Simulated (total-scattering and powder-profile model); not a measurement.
# Pair distribution function of PbAu₂

PbAu₂, cubic, space group Fd3̄m (No. 227), a = 7.927 Å. Total scattering of X-rays by this structure would give the G(r) below, computed and cut at Q = 24 Å⁻¹.

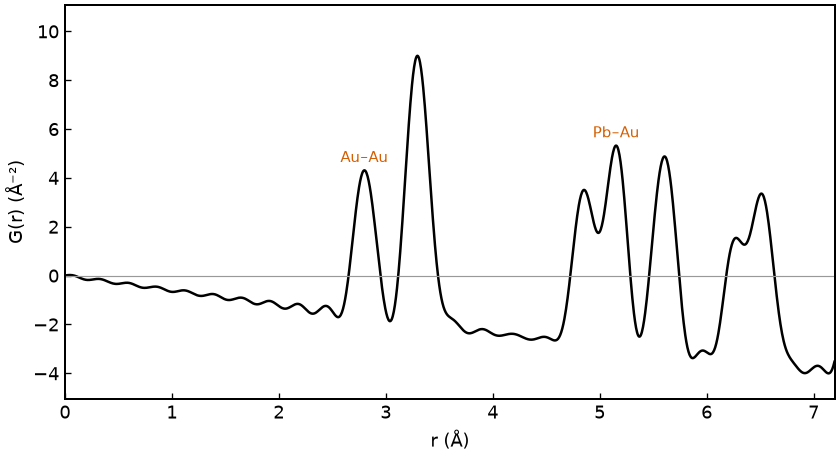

Au–Au pairs make the first peak, at 2.80 Å. In the structure Au has six Au neighbours at 2.80 Å. Next come Pb–Au pairs at 3.29 Å. Below the first distance there are no pairs, so G(r) falls along −4πρ₀r, here with ρ₀ = 0.048 atoms/Å³; the ripples on that line and between the peaks come from the cut at Q = 24 Å⁻¹.

```
 pair  distance (Å)  neighbours per first atom
Au–Au          2.80                          6
Pb–Au          3.29                         12
Pb–Pb          3.43                          4
Au–Au          4.85                         12
Pb–Au          5.15                         16
Au–Au          5.61                         12
Pb–Pb          5.61                         12
```
